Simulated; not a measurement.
## Run report: CH₂BrF₂ (charge −1), single-point calculation

CH₂BrF₂, charge −1, computed with RKS PBE-D4/def2-TZVPPD.

The geometry: rigid move from PBE0-D4/def2-TZVPD.

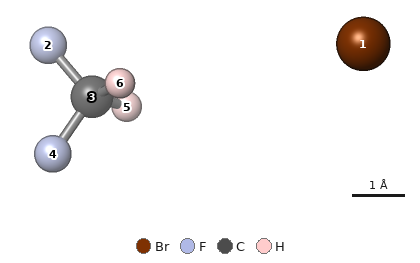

The structure (ball-and-stick view, seen at a tilt; atoms are numbered from 1 in the order of the input). Bond lengths as drawn: C–F 1.37 Å and C–H 1.09 Å.

Input
```yaml
crystal:
  periodic: [false, false, false]
  atoms:
    - {symbol: Br, position_ang: [0.119704, -0.005944, -3.026438]}
    - {symbol: F, position_ang: [0.174491, 1.101091, 3.925636]}
    - {symbol: C, position_ang: [-0.151762, 0.006590, 3.175361]}
    - {symbol: F, position_ang: [0.147708, -1.093313, 3.928900]}
    - {symbol: H, position_ang: [-1.228508, 0.019462, 2.994216]}
    - {symbol: H, position_ang: [0.414577, -0.001713, 2.240669]}
basis:
  gaussian: {orbitals: "def2-TZVPPD.json"}
total_charge: -1
hamiltonian: {xc: pbe, dispersion: d4}
```

Run on 4 threads of AMD EPYC, 31 GiB of memory available, shared host.

Command:
```bash
dft run in.yaml --threads 4 --pin off --events-out ev --progress --plain --max-ram 9574MiB
```

Log
```
Functional definition: PBE
  name "PBE"
  cite "Perdew, Burke & Ernzerhof, Phys. Rev. Lett. 77, 3865 (1996) doi:10.1103/PhysRevLett.77.3865"
  parent pbe
  parameter kappa = 0.804
  parameter beta = 0.06672455060314922
  exchange = pbe_x(kappa = kappa, mu = beta*pi^2/3)
  correlation = pbe_c(beta = beta)
1106 factors; their error is unknown
mean field evaluation 1: about -76535.2157 eV, gradient 3.6e1 eV
mean field evaluation 2: about -76498.4744 eV, gradient 8.4e1 eV
mean field evaluation 4: about -76537.6964 eV, gradient 3.8e0 eV
mean field evaluation 8: about -76537.7554 eV, gradient 2.3e-1 eV
mean field evaluation 16: about -76537.7367 eV, gradient 2.3e-4 eV
mean field -76537.73670771 eV, -2812.7099448670 hartree, gradient 1.8e-5 eV, S^2 0.000000; 0 other end points of the search recorded, 0 dependent functions left out
reference -76537.73677207 eV, -2812.7099472324 hartree; 31, 31 occupied and 177, 177 virtual orbitals, 1106 factors
Total energy: -76537.78003518 eV, -2812.7115371223 hartree
```

Key numbers

- outcome: converged
- total energy: −76537.7800 eV
- mean-field energy: −76537.7368 eV
- dispersion energy: −0.0433 eV
- SCF solution under orbital rotations: stable
- wall time: 0.6 s (CPU time 2 s)
- peak memory: 0.44 GiB
